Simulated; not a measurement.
# Nb_Al (0) in a 72-atom cell of AlN (P6_3mc), part 2 of 2

One charge state (0) of a substitutional impurity in AlN (P6_3mc), run in a cell of 72 host atoms with 1 Al taken out and 1 Nb put in.

Plane-wave PAW DFT, r2SCAN; relaxation and single points of a defect supercell.

So far: Starting point; Geometry, r2SCAN.

### 3. Levels and charges at this geometry

Level of this step: plane-wave PAW DFT, r2SCAN; single point of a neutral defect supercell on the structure relaxed with r2SCAN; PAW set soft_1.

The relaxed structure is kept and the sampling changed to a 2×2×2 shifted mesh. This run also reports how far each state near the gap is spread, and the spin density at the nuclei.

The sampling is now a 2×2×2 shifted mesh.

q0_M2.point/input.yaml reads:

```yaml
crystal:
  checkpoint: "../q0_M2.relax.run"
  host: checkpoint
basis:
  ecutwfc: 500
  xc_grid: 2
hamiltonian:
  xc: r2scan
  pseudopotentials: { kind: paw, paw: { folder: soft_1 } }
kpoints:
  mp_grid: { grid: [2, 2, 2], shift: [0.5, 0.5, 0.5] }
magnetization:
  spin_polarized: true
  initial_magnetization: 2
  spin_locking: { lock_magnetization: hard }
scf:
  occupations: { method: fermi_dirac, width: 0.01 }
  max_iter: 60
output:
  forces: true
  eigenvalues: true
  charged_corrections:
    epsilon: [4.49, 4.49, 4.72]
    static_epsilon: [8.15, 8.15, 9.65]
    defect_position: [0.444444, 0.555556, 0.499602]
  eigenstates: { localisation: true }
  populations: true
  efg: {}
  band_densities: [{ bands: [v1, v1] }, { bands: [c1, c1] }]
  write_density: true
  write_potential: true
  volumetric_format: npy
checkpoint:
  read: "../q0_M2.relax.run"
  write: "../q0_M2.point.run"
  compress: false
  write_wavefunctions: false
  write_every: 100000
```

Started as:

```bash
$ dft run input.yaml --threads 4 --pin off --max-ram 15073MiB --backend cpu --events-out ev --progress --plain --runs-dir out
```

Numbers of over 12 decimals in the logs are rounded to 6 here.

The log of the run:

```text
[...]
crystal.checkpoint: the structure is that of <dir>, a `relax` run, at its step 9: its result, under r2scan at a charge of 0 e; 72 atoms read, 1 with a starting moment; crystal.structure_sha256 for this input is
Nb: output.efg is read without spin–orbit coupling, which moves field gradients at and beside such atoms by some per cent and up to a factor of two; PAW files take it under magnetization.noncollinear and magnetization.spin_orbit
[...]
Crystal: 72 atoms, lattice volume = 748.907 Å³
Basis set: ecut = 500 eV, 18913 PW (Γ), exchange–correlation on 144×144×150 points (8 copies of the dense FFT grid, shifted against one another)
Bands: 222, of which v1, the nominal top of the filled ones, is band 149 counted from 1 (148 counted from 0)
Symmetry: 1 space group operations
[...]
k-points: 4 of 8 (time reversal used)
[...]
Stability of the state it starts from, as read at its close in the collinear treatment: not read, because the mixer in use, unlike msr1, does not test its closes by its own steps (another_mixer); its run was given moments
Starting moments: Σ|m| = 2 μB on 1 of 72 sites; this step starts from the density that it was given
[...]
SCF iter   9: F=-37444.555412 eV  HF=-37444.555412 eV  |F-HF|=2.24e-9  |Δ(HF+E_count)|=   1.20e-8  Δρ=9.39e-7 (↑8.65e-7 ↓9.39e-7)  dr2=1.45e-8  dr2_τ=1.77e-10  dr2_m=4.55e-10  M=2.000 μB ∫|m|=2.123 μB  ethr=2.68e-11  ⟨swp⟩=6.8  Hψ=7724  notcnv=0
SCF 1 converged in 9 iterations: F = -37444.555412 eV  dr2 = 1.45e-8
[...]
this state was not tested for a lower state beside it, because the mixer in use, unlike msr1, does not test its closes by its own steps (another_mixer; see scf.mixing.algorithm and scf.lower_state_search)
SCF converged after 9 iterations
Magnetization: 2.0000 μB (150.0000 up, 148.0000 down)
Absolute magnetization: 2.1285 μB (∫|ρ↑−ρ↓|, with the PAW one-centre terms)
[...]
Per-site moments (μB) at R_I (Å): [(0.000145207, 0.776391), (0.00240475, 0.764567), (0.000139581, 0.781308), [... 69 left out ...]
Free energy (F): -37444.555412 eV
[...]
Internal energy: -37444.555412 eV  (E = F + TS)
E sigma→0 (E₀):  -37444.555412 eV
Fermi energy:    11.128982 (↑ 11.128982, ↓ 9.535165) eV
[...]
--- Forces (eV/Å), atoms counted from 1 ---
  atom   1  Al     0.02535690    -0.01098022    -0.02582712
  atom   2  Al     0.02867455    -0.00092471     0.01258514
  [... 8 atoms left out ...]
  atom  11  N      0.06643929    -0.02289569     0.01753820
  [... 1 atom left out ...]
  atom  13  Al     0.02640622    -0.02316940    -0.01257074
  [... 20 atoms left out ...]
  atom  34  Nb    -0.14044062     0.07727814    -0.00904929
  atom  35  N      0.09200187    -0.04813251     0.01479686
  atom  36  N     -0.04179573     0.02898485     0.02922883
  atom  37  Al     0.03397688    -0.01892030    -0.01875359
  [... 2 atoms left out ...]
  atom  40  N     -0.04257266     0.02160060     0.00650899
  atom  41  Al     0.03581385    -0.02342350    -0.03133780
  [... 1 atom left out ...]
  atom  43  N      0.04932577    -0.05000937     0.00897659
  [... 1 atom left out ...]
  atom  45  Al     0.03289165    -0.01055533    -0.01174290
  [... 27 atoms left out ...]
  max |Σ_I F_I| component: 4.58e-2 eV/Å
--- PAW observables at the nuclei: V_zz in 10²¹ V/m², potentials from the cell's mean, atoms counted from 1 ---
  [... 20 lines on atoms farther from the defect left out ...]
  atom  11  N  V_zz =    +0.934296   η = 0.7769   by run symmetry: allowed
            electrostatic potential = -517.102725 V   contact ρ = 1411.487860 e/Å³   contact ρ_s (e/Å³): all electrons +0.001894, valence +0.038259
  [... 2 lines on atoms farther from the defect left out ...]
  atom  13  Al V_zz =    -0.912678   η = 0.9020   by run symmetry: allowed
[...]
atom  34  Nb V_zz =    -0.775436   η = 0.4075   by run symmetry: allowed
[...]
atom  35  N  V_zz =    +0.993482   η = 0.8865   by run symmetry: allowed
[...]
atom  36  N  V_zz =    +1.596717   η = 0.0050   by run symmetry: allowed
[...]
atom  37  Al V_zz =    -0.962618   η = 0.7708   by run symmetry: allowed
[...]
atom  40  N  V_zz =    +0.589997   η = 0.0105   by run symmetry: allowed
[...]
atom  41  Al V_zz =    -0.947810   η = 0.4772   by run symmetry: allowed
[...]
atom  43  N  V_zz =    +0.932713   η = 0.7848   by run symmetry: allowed
[...]
atom  45  Al V_zz =    -0.913205   η = 0.9010   by run symmetry: allowed
[...]
--- Band table (eV; the first three rows and the last of 8) ---
[...]
[... further k-points left out ...]
--- Löwdin populations: 72 sites ---
  site symbol       q [e]    m [muB]
     0     Al      1.8621     0.0009
     1     Al      1.8773     0.0111
  [... 8 atoms left out ...]
    10      N      5.9625     0.0256
  [... 1 atom left out ...]
    12     Al      1.8773     0.0076
  [... 20 atoms left out ...]
    33     Nb     12.1079     1.6956
    34      N      5.9582     0.0256
    35      N      6.0296     0.0052
    36     Al      1.8773     0.0075
  [... 2 atoms left out ...]
    39      N      5.9943     0.0185
    40     Al      1.8774     0.0089
  [... 1 atom left out ...]
    42      N      5.9624     0.0257
  [... 1 atom left out ...]
    44     Al      1.8772     0.0076
  [... 27 atoms left out ...]
  spilling = 0.008209 (of n_electrons = 298.000000)
--- Band densities, each state counted as filled ---
  window                                       electrons  max residual (eV)  cut levels
  bands: [v1, v1]                    1.000000 + 1.000000             1.9e-4           0
  bands: [c1, c1]                    1.000000 + 1.000000             2.2e-4           0
```

It took 84 s on 4 threads of Intel Xeon 6975P-C (Granite Rapids), shared host; peak memory 4.7 GiB.

The column dr2 measures how far the density is from self-consistency, as an energy; F and HF (Harris–Foulkes) agree once it is small.

Under r2SCAN at a 2×2×2 shifted mesh the largest force component on this structure is 0.14 eV/Å, so it isn't at rest in these settings.

From eigenstates.tsv, first k-point; energies on the run's zero. The participation number counts the atoms that a state is spread over, of 72; bands count from 0.

```
spin  band  energy (eV)  occupation  participation  largest share on  share
down   142        6.604        1.00           31.0               N11   0.10
down   143        6.745        1.00           43.4                N8   0.04
down   144        6.787        1.00           38.7               N35   0.05
down   145        6.829        1.00           36.8               N40   0.05
down   146        6.881        1.00           22.2               N35   0.13
down   147        6.944        1.00           46.1               N51   0.03
down   148       12.108        0.00            5.6              Nb34   0.40
down   149       12.212        0.00            4.3              Nb34   0.47
down   150       12.380        0.00            5.4              Nb34   0.41
down   151       12.635        0.00            5.2              Nb34   0.42
down   152       12.979        0.00           14.7              Nb34   0.22
  up   144        6.765        1.00           40.7               N27   0.04
  up   145        6.807        1.00           37.6               N15   0.05
  up   146        6.848        1.00           30.6               N35   0.09
  up   147        6.928        1.00           45.8               N51   0.03
  up   148       10.351        1.00            2.6              Nb34   0.61
  up   149       10.395        1.00            2.7              Nb34   0.60
  up   150       11.862        0.00            5.7              Nb34   0.39
  up   151       12.112        0.00            4.9              Nb34   0.43
  up   152       12.707        0.00            9.0              Nb34   0.30
  up   153       13.183        0.00           65.3               Al1   0.03
  up   154       13.262        0.00           63.7              Nb34   0.03
```

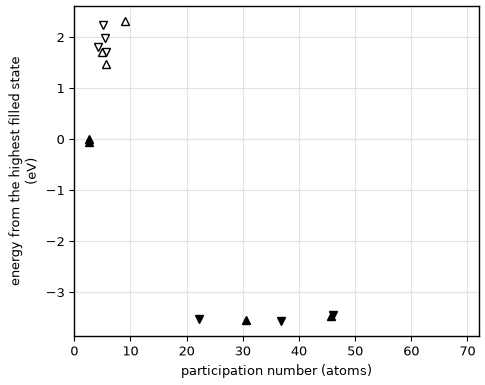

States next to the filling edge at the first k-point: energy against spread. Filled marks are occupied, open marks empty; triangles up and down are the spins.

Under r2SCAN at the first k-point of a 2×2×2 shifted mesh, the highest filled state is spin up, spread over 3 of 72 atoms, and the lowest empty one, 1.47 eV above it, is spin up, spread over 6 of 72 atoms.

Valence electrons by atom (Löwdin), nearest atoms first, with the excess over far atoms of the same element, which can also hold differences between inequivalent host sites (the log counts sites from 0):

```
atom  distance from the centre (Å)  electrons  excess
Nb34                          0.25     12.108       -
 N40                          1.96      5.994  -0.077
 N35                          2.10      5.958  -0.113
 N43                          2.11      5.962  -0.109
 N11                          2.11      5.962  -0.109
 N36                          2.98      6.030  -0.042
Al37                          3.07      1.877   0.015
Al45                          3.08      1.877   0.015
```

The largest moments in the atoms' spheres: Nb34 0.79, N35 0.02, N43 0.02, N11 0.02, N40 0.02, N36 0.00 μB.

Contact couplings A = (2/3) μ0 ge μB gN μN ρs / (2S h), for each element's most abundant magnetic isotope:

```
atom  isotope  distance from the centre (Å)  contact spin density (e/Å³)  A (MHz)
Nb34     93Nb                          0.25                        -3.62   -294.0
Al33     27Al                          3.13                        0.160     13.8
 Al9     27Al                          3.13                        0.152     13.1
Al41     27Al                          3.13                        0.151     13.1
Al26     27Al                          3.15                        0.118     10.2
Al58     27Al                          3.15                        0.118     10.2
 Al2     27Al                          3.15                        0.117     10.1
Al66     27Al                          3.15                        0.117     10.1
Al10     27Al                          3.15                        0.116     10.0
Al42     27Al                          3.15                        0.116     10.0
```

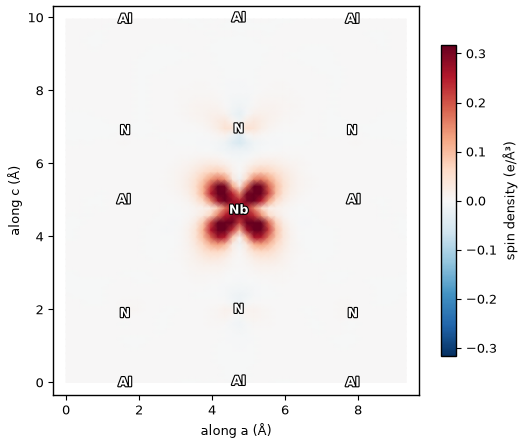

Spin density in the ac plane at fractional y = 0.556, through the centre, with atoms of Al and N and Nb within 0.45 Å of it.

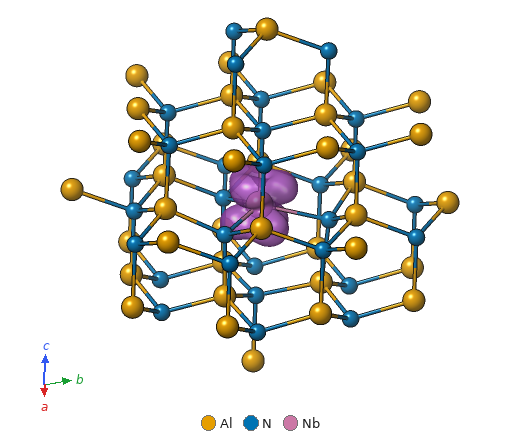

Surface of spin density = 0.11 e/Å³, which holds about 50 % of the integral of its size. Atoms within 5.5 Å of the centre are drawn.

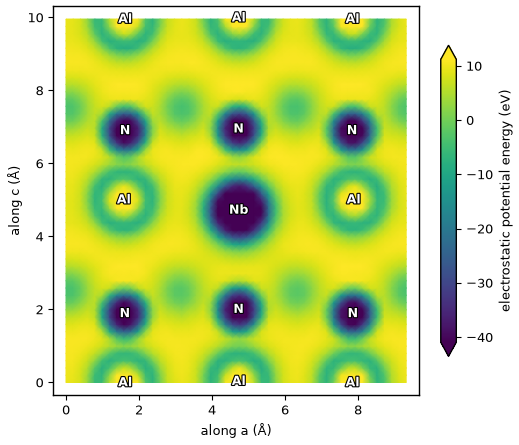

Electrostatic potential energy in the ac plane at fractional y = 0.556, through the centre, with atoms of Al and N and Nb within 0.45 Å of it. With pseudopotentials it is smooth inside the atoms' cores, unlike the true potential.

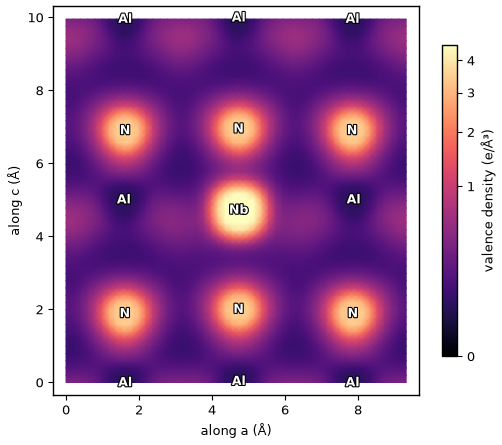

Valence density in the ac plane at fractional y = 0.556, through the centre, with atoms of Al and N and Nb within 0.45 Å of it. It is the smooth field of the valence electrons, not physical close to the nuclei. The colour scale is stretched toward low values.

From the caveats of place-levels on the r2SCAN run of this state at a 2×2×2 shifted mesh, each cut to its opening words:

- charge 0 (2 μB): its displacements don't fall off away from the defect: farther atoms stand 0.011 Å off the host's places
- charge 0 (2 μB): flagged: stability check not made

### 4. Outcome

- charge: 0
- total moment: 2.00 μB, locked in the input
- energy gained in the first finished relaxation of this state as set up: 4.06 eV, from the randomly displaced start
- largest displacement from the ideal sites: 0.26 Å
- neighbours of Nb34: N 2.04, N 2.05, N 2.05, N 2.22, N 2.72, Al 2.93, Al 2.93, Al 2.93 Å
- move of Nb34 off its site: 0.26 Å
- highest filled state at the first k-point: spin up, spread over 3 of 72 atoms
- lowest empty state at the first k-point: 1.47 eV above it, spin up, spread over 6 of 72 atoms
- largest contact hyperfine coupling: -294 MHz (93Nb, Nb34)

What this shows: At charge 0 the cell relaxes by 4.06 eV from its start (a figure that depends in part on that start) in its first finished relaxation; after the last one (r2SCAN) atoms stand up to 0.26 Å from the ideal sites; at the first k-point the highest filled state is spread over 3 of 72 atoms and the lowest empty one lies 1.47 eV above it. place-levels (r2SCAN) holds charge 0 at 2 μB (lowest) and 0 μB (0.76 eV over the lowest), and puts (+1/0) at 3.06 eV and (0/−1) at 4.56 eV above the valence top, with a gap of 4.88 eV. The energy fell by 4.057 eV from the randomly displaced start; against the sites as typed, Nb34 ends farthest off, by 0.26 Å, once the mean shift is taken out. Limits: r2SCAN makes the gap too small and tends to spread out bound carriers; force components of up to 0.14 eV/Å remain in a run at the final settings.

[Logs are printed without paths, hosts, clocks, repeated set-up lines and the standing remarks that a program may print on its own settings, such as how far it seeks lower states.]

[Hosts, paths, dates, database ids (printed as entryN), source tags and the programs' standing remarks are cut or masked in the printed files.]

[A defect's name tells the site on which it was built; relaxed atoms can leave that site.]

[For some hosts the program warned that the k-mesh of the response run may be too coarse for force constants and the static dielectric constant; such warnings are not shown here.]
